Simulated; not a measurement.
**ZnAu: a listed cell, distorted in several ways**

How do energy, forces, pressure and gap of ZnAu change under random distortions, further strains and shifts, distortions that keep the symmetry? Each case is one self-consistent run.

Method: DFT PBE, scalar-relativistic, plane waves, PAW.

2 further runs of the same task are left out: 1 that didn't finish, 1 set aside as unsound or not needed.

## Step 1: The structure to begin with

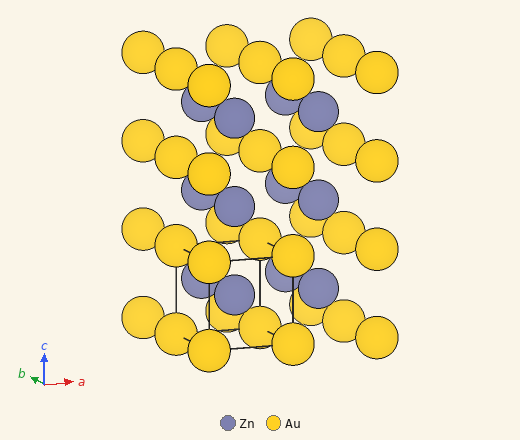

The starting structure, seen slightly off an axis (zinc blue, gold amber). 2×2×3 cells are drawn. Atoms on the faces are drawn again on the opposite ones.

As a file:

```
CELL_PARAMETERS angstrom
3.14700 0.00000 0.00000
0.00000 3.14700 0.00000
0.00000 0.00000 3.14700
ATOMIC_POSITIONS crystal
Zn 0.50000 0.50000 0.50000
Au 0.00000 0.00000 0.00000
```

The structure comes from the Crystallography Open Database.

## Step 2: Reference: the cell as listed

input.yaml reads:

```yaml
crystal:
  lattice:
    - [3.147, 0.0, 0.0]
    - [0.0, 3.147, 0.0]
    - [0.0, 0.0, 3.147]
  atoms:
    - { symbol: Zn, position: [0.5, 0.5, 0.5] }
    - { symbol: Au, position: [0.0, 0.0, 0.0] }
basis:
  ecutwfc: 420
kpoints:
  mp_grid: { grid: [14, 14, 14] }
hamiltonian:
  xc: pbe
scf:
  occupations: { method: gaussian, width: 0.1 }
output:
  forces: true
  stress: true
  eigenvalues: true
  populations: true
```

The run is started by

```sh
$ dft run input.yaml --threads 1 --pin off --max-ram 1331MiB --backend cpu --events-out ev --progress --plain --runs-dir out
```

Output (excerpt; [...] marks lines left out):

```text
Warning: RAYON_NUM_THREADS=1 ignored (pool sized by the plan → 1); use --threads N
[...]
Pseudopotentials: kind: paw
Pseudopotential: Zn, paw, valence charge 12, recommended cutoff 420 eV (normal), Zn.paw
Pseudopotential: Au, paw, valence charge 19, recommended cutoff 420 eV (normal), Au.paw
Functional definition: PBE
[...]
Crystal: 2 atoms, lattice volume = 31.167 Å³
Basis set: ecut = 420 eV, 619 PW (Γ), exchange–correlation on 48×48×48 points (8 copies of the dense FFT grid, shifted against one another)
Bands: 20, of which v1, the nominal top of the filled ones, is band 16 counted from 1 (15 counted from 0)
Symmetry: 48 space group operations
Space group: Pm-3m (ITA 221), of the structure as read, at distance tolerance 3.1e-5 Å
k-points: 120 of 2744
[...]
SCF iter   1: F=—  HF=-16468.762378 eV  |F-HF|=—  |Δ(HF+E_count)|=         —  Δρ=1.83e-3  dr2=9.23e-4  ethr=1.77e-3  ⟨swp⟩=5.1  Hψ=10062  notcnv=0
[...]
SCF iter   6: F=-16468.763337 eV  HF=-16468.763337 eV  |F-HF|=8.03e-9  |Δ(HF+E_count)|=   8.69e-8  Δρ=5.63e-6  dr2=1.32e-8  ethr=3.23e-10  ⟨swp⟩=5.6  Hψ=9857  notcnv=0
[...]
SCF converged after 6 iterations
Free energy (F): -16468.763337 eV
[...]
E sigma→0 (E₀):  -16468.761440 eV
Entropy (-TS):   -0.003794 eV (-1.897 meV/atom)
Fermi energy:    17.067384 eV
[...]
--- Forces (eV/Å), atoms counted from 1 ---
  atom   1  Zn     0.00000000     0.00000000     0.00000000
  atom   2  Au     0.00000000    -0.00000000    -0.00000000
[...]
--- Stress (GPa, compression-positive) ---
        4.829574      -0.000000       0.000000
        0.000000       4.829574       0.000000
        0.000000       0.000000       4.829574
  P = ⅓ Tr σ = 4.8296 GPa (48.296 kbar)
--- Band table (eV; the first three rows and the last of 120) ---
  k-point 0: bands = ["-89.1086", "-40.5285", "-40.5285", "-40.5285", "6.4400", "8.9436", "8.9436", "9.6378", "9.6378", "9.6378", "11.6360", "11.6360", "13.3291", "13.3291", "13.3291", "22.0491", "22.0491", "22.0491", "25.9304", "29.1441"]
[...]
--- Löwdin populations: 2 sites ---
  site symbol       q [e]
     0     Zn     11.1670
     1     Au     19.1630
  spilling = 0.021612 (of n_electrons = 31.000000)
```

Wall time 5.2 s (1 thread of an Arm CPU, shared host); peak memory 0.34 GiB.

By site:

```
atom  Löwdin electrons
 Zn1             11.17
 Au2             19.16
```

The Löwdin counts miss 0.67 of the 31 electrons, which the atomic orbitals do not span, so they are no charges.

## Step 3: A distortion of lower symmetry

What differs from the listed cell: strain xx, yy, zz, yz, xz, xy = +1.6, +1.6, +1.6, -1.0, -1.0, +1.0 %; atoms moved by 0.25 Å root mean square, at most 0.25 Å.

input.yaml reads:

```yaml
crystal:
  lattice:
    - [3.1979814, 0.03147, -0.03147]
    - [0.03147, 3.1979814, -0.03147]
    - [-0.03147, -0.03147, 3.1979814]
  atoms:
    - { symbol: Zn, position: [0.454134869, 0.454134869, 0.545865131] }
    - { symbol: Au, position: [0.045865131, 0.045865131, -0.045865131] }
basis:
  ecutwfc: 420
kpoints:
  mp_grid: { grid: [12, 12, 12] }
hamiltonian:
  xc: pbe
scf:
  occupations: { method: gaussian, width: 0.1 }
output:
  forces: true
  stress: true
  eigenvalues: true
```

The run is started by

```sh
$ dft run input.yaml --threads 1 --pin off --max-ram 1331MiB --backend cpu --events-out ev --progress --plain --runs-dir out
```

Output (excerpt; [...] marks lines left out):

```text
Warning: RAYON_NUM_THREADS=1 ignored (pool sized by the plan → 1); use --threads N
[...]
[... 4 set-up lines as earlier in the session ...]
[...]
Crystal: 2 atoms, lattice volume = 32.697 Å³
Basis set: ecut = 420 eV, 631 PW (Γ), exchange–correlation on 48×48×48 points (8 copies of the dense FFT grid, shifted against one another)
Bands: 20, of which v1, the nominal top of the filled ones, is band 16 counted from 1 (15 counted from 0)
Symmetry: 6 space group operations
Space group: R3m (ITA 160), of the structure as read, at distance tolerance 3.2e-5 Å
k-points: 189 of 1728 (time reversal used)
[...]
SCF iter   1: F=—  HF=-16468.298750 eV  |F-HF|=—  |Δ(HF+E_count)|=         —  Δρ=2.04e-3  dr2=7.88e-4  ethr=1.77e-3  ⟨swp⟩=5.2  Hψ=16125  notcnv=0
[...]
SCF iter   7: F=-16468.300109 eV  HF=-16468.300109 eV  |F-HF|=7.36e-9  |Δ(HF+E_count)|=   1.39e-7  Δρ=8.03e-6  dr2=1.54e-8  ethr=3.23e-10  ⟨swp⟩=3.1  Hψ=14990  notcnv=0
[...]
SCF converged after 7 iterations
Free energy (F): -16468.300109 eV
[...]
E sigma→0 (E₀):  -16468.298945 eV
Entropy (-TS):   -0.002328 eV (-1.164 meV/atom)
Fermi energy:    16.053415 eV
[...]
--- Forces (eV/Å), atoms counted from 1 ---
  atom   1  Zn     1.57741370     1.57741370    -1.57741370
  atom   2  Au    -1.57740286    -1.57740286     1.57740286
[...]
--- Stress (GPa, compression-positive) ---
       10.926274       7.239700      -7.239700
        7.239700      10.926274      -7.239700
       -7.239700      -7.239700      10.926274
  P = ⅓ Tr σ = 10.9263 GPa (109.263 kbar)
--- Band table (eV; the first three rows and the last of 189) ---
  k-point 0: bands = ["-90.1055", "-41.5847", "-41.5141", "-41.5141", "5.7853", "7.9958", "7.9958", "8.3564", "8.7198", "8.7198", "10.5822", "10.5822", "12.1472", "12.1472", "12.3164", "21.4111", "21.4556", "21.4556", "23.9521", "27.3271"]
[...]
```

It took 15 s on 1 thread of an Arm CPU, shared host; peak memory 0.41 GiB.

## Step 4: A change within the space group

The change: strain xx, yy, zz, yz, xz, xy = +3.4, +3.4, +3.4, +0.0, +0.0, +0.0 %.

input.yaml reads:

```yaml
crystal:
  lattice:
    - [3.25481622, 0.0, 0.0]
    - [0.0, 3.25481622, 0.0]
    - [0.0, 0.0, 3.25481622]
  atoms:
    - { symbol: Zn, position: [0.5, 0.5, 0.5] }
    - { symbol: Au, position: [0.0, 0.0, 0.0] }
basis:
  ecutwfc: 420
kpoints:
  mp_grid: { grid: [14, 14, 14] }
hamiltonian:
  xc: pbe
scf:
  occupations: { method: gaussian, width: 0.1 }
output:
  forces: true
  stress: true
  eigenvalues: true
  write_density: true
  write_potential: true
  elf: true
  volumetric_format: npy
```

The run is started by

```sh
$ dft run input.yaml --threads 1 --pin off --max-ram 1331MiB --backend cpu --events-out ev --progress --plain --runs-dir out
```

Output (excerpt; [...] marks lines left out):

```text
Warning: RAYON_NUM_THREADS=1 ignored (pool sized by the plan → 1); use --threads N
[...]
[... 4 set-up lines as earlier in the session ...]
[...]
Crystal: 2 atoms, lattice volume = 34.481 Å³
Basis set: ecut = 420 eV, 691 PW (Γ), exchange–correlation on 48×48×48 points (8 copies of the dense FFT grid, shifted against one another)
Bands: 20, of which v1, the nominal top of the filled ones, is band 16 counted from 1 (15 counted from 0)
[... 1 set-up line as earlier in the session ...]
Space group: Pm-3m (ITA 221), of the structure as read, at distance tolerance 3.3e-5 Å
k-points: 120 of 2744
[...]
SCF iter   1: F=—  HF=-16468.735657 eV  |F-HF|=—  |Δ(HF+E_count)|=         —  Δρ=1.43e-3  dr2=7.08e-4  ethr=1.77e-3  ⟨swp⟩=5.1  Hψ=9999  notcnv=0
[...]
SCF iter   6: F=-16468.736628 eV  HF=-16468.736628 eV  |F-HF|=1.47e-9  |Δ(HF+E_count)|=   1.94e-8  Δρ=3.27e-6  dr2=3.57e-9  ethr=3.21e-10  ⟨swp⟩=6.6  Hψ=14569  notcnv=0
[...]
SCF converged after 6 iterations
Free energy (F): -16468.736628 eV
[...]
E sigma→0 (E₀):  -16468.734986 eV
Entropy (-TS):   -0.003282 eV (-1.641 meV/atom)
Fermi energy:    14.903814 eV
[...]
--- Forces (eV/Å), atoms counted from 1 ---
  atom   1  Zn     0.00000000    -0.00000000    -0.00000000
  atom   2  Au    -0.00000000    -0.00000000    -0.00000000
[...]
--- Stress (GPa, compression-positive) ---
       -6.185842      -0.000000       0.000000
       -0.000000      -6.185842       0.000000
        0.000000       0.000000      -6.185842
  P = ⅓ Tr σ = -6.1858 GPa (-61.858 kbar)
--- Band table (eV; the first three rows and the last of 120) ---
  k-point 0: bands = ["-90.9237", "-42.3428", "-42.3428", "-42.3428", "5.2101", "7.2364", "7.2364", "7.7242", "7.7242", "7.7242", "9.8841", "9.8841", "11.3678", "11.3678", "11.3678", "19.7669", "19.7669", "19.7669", "22.5695", "26.3270"]
[...]
```

Run time: 6 s. Hardware: 1 thread of an Arm CPU, shared host; peak memory 0.34 GiB.

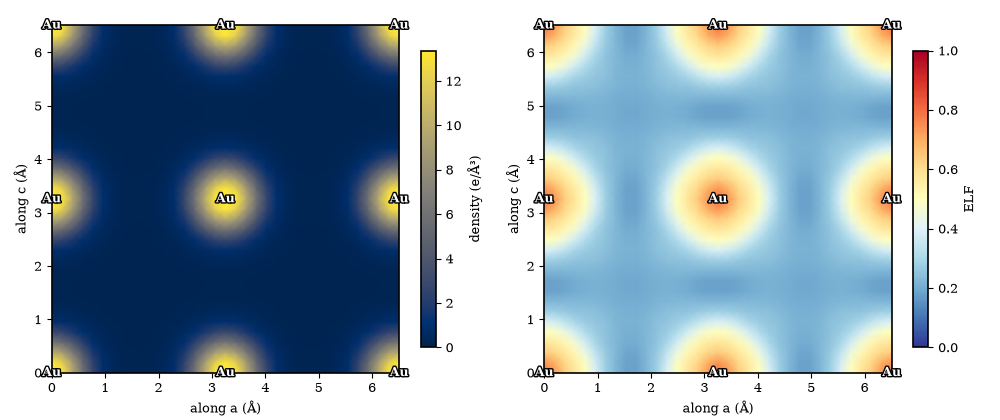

Density (left) and ELF (right) in a lattice plane of the grid's cell (edges 3.25 and 3.25 Å, at 0.000 of the third edge), which holds Au. Only atoms in the plane are labelled; the density scale stops at 13.37 e/Å³. Both are smooth fields of the valence electrons: close to the nuclei they are not physical.

## Step 5: A distortion of lower symmetry

What differs from the listed cell: strain xx, yy, zz, yz, xz, xy = +1.1, +1.1, +1.1, -2.0, -2.0, +2.0 %; atoms moved by 0.10 Å root mean square, at most 0.10 Å.

input.yaml reads:

```yaml
crystal:
  lattice:
    - [3.18268698, 0.06294, -0.06294]
    - [0.06294, 3.18268698, -0.06294]
    - [-0.06294, -0.06294, 3.18268698]
  atoms:
    - { symbol: Zn, position: [0.4816539476, 0.4816539476, 0.5183460524] }
    - { symbol: Au, position: [0.0183460524, 0.0183460524, -0.0183460524] }
basis:
  ecutwfc: 420
kpoints:
  mp_grid: { grid: [12, 12, 12] }
hamiltonian:
  xc: pbe
scf:
  occupations: { method: gaussian, width: 0.1 }
output:
  forces: true
  stress: true
  eigenvalues: true
```

The run is started by

```sh
$ dft run input.yaml --threads 1 --pin off --max-ram 1331MiB --backend cpu --events-out ev --progress --plain --runs-dir out
```

Output (excerpt; [...] marks lines left out):

```text
Warning: RAYON_NUM_THREADS=1 ignored (pool sized by the plan → 1); use --threads N
[...]
[... 4 set-up lines as earlier in the session ...]
[...]
Crystal: 2 atoms, lattice volume = 32.202 Å³
Basis set: ecut = 420 eV, 631 PW (Γ), exchange–correlation on 48×48×48 points (8 copies of the dense FFT grid, shifted against one another)
Bands: 20, of which v1, the nominal top of the filled ones, is band 16 counted from 1 (15 counted from 0)
[... 2 set-up lines as earlier in the session ...]
k-points: 189 of 1728 (time reversal used)
[...]
SCF iter   1: F=—  HF=-16468.721902 eV  |F-HF|=—  |Δ(HF+E_count)|=         —  Δρ=1.91e-3  dr2=9.84e-4  ethr=1.77e-3  ⟨swp⟩=5.1  Hψ=15896  notcnv=0
[...]
SCF iter   6: F=-16468.722961 eV  HF=-16468.722961 eV  |F-HF|=2.77e-9  |Δ(HF+E_count)|=   7.17e-8  Δρ=6.34e-6  dr2=7.53e-9  ethr=3.23e-10  ⟨swp⟩=4.2  Hψ=16690  notcnv=0
[...]
SCF converged after 6 iterations
Free energy (F): -16468.722961 eV
[...]
E sigma→0 (E₀):  -16468.721850 eV
Entropy (-TS):   -0.002221 eV (-1.111 meV/atom)
Fermi energy:    16.364403 eV
[...]
--- Forces (eV/Å), atoms counted from 1 ---
  atom   1  Zn     0.26857451     0.26857451    -0.26857451
  atom   2  Au    -0.26854683    -0.26854683     0.26854683
[...]
--- Stress (GPa, compression-positive) ---
        2.660469      -0.623106       0.623106
       -0.623106       2.660469       0.623106
        0.623106       0.623106       2.660469
  P = ⅓ Tr σ = 2.6605 GPa (26.605 kbar)
--- Band table (eV; the first three rows and the last of 189) ---
  k-point 0: bands = ["-89.7389", "-41.1689", "-41.1689", "-41.1424", "6.0161", "8.3679", "8.3679", "8.9589", "8.9589", "9.0385", "11.0160", "11.0160", "12.6229", "12.6229", "12.6230", "21.3020", "21.3020", "21.5674", "24.7969", "28.1497"]
[...]
```

It took 12 s on 1 thread of an Arm CPU, shared host; peak memory 0.41 GiB.

(Part 1 of 2 ends here.)
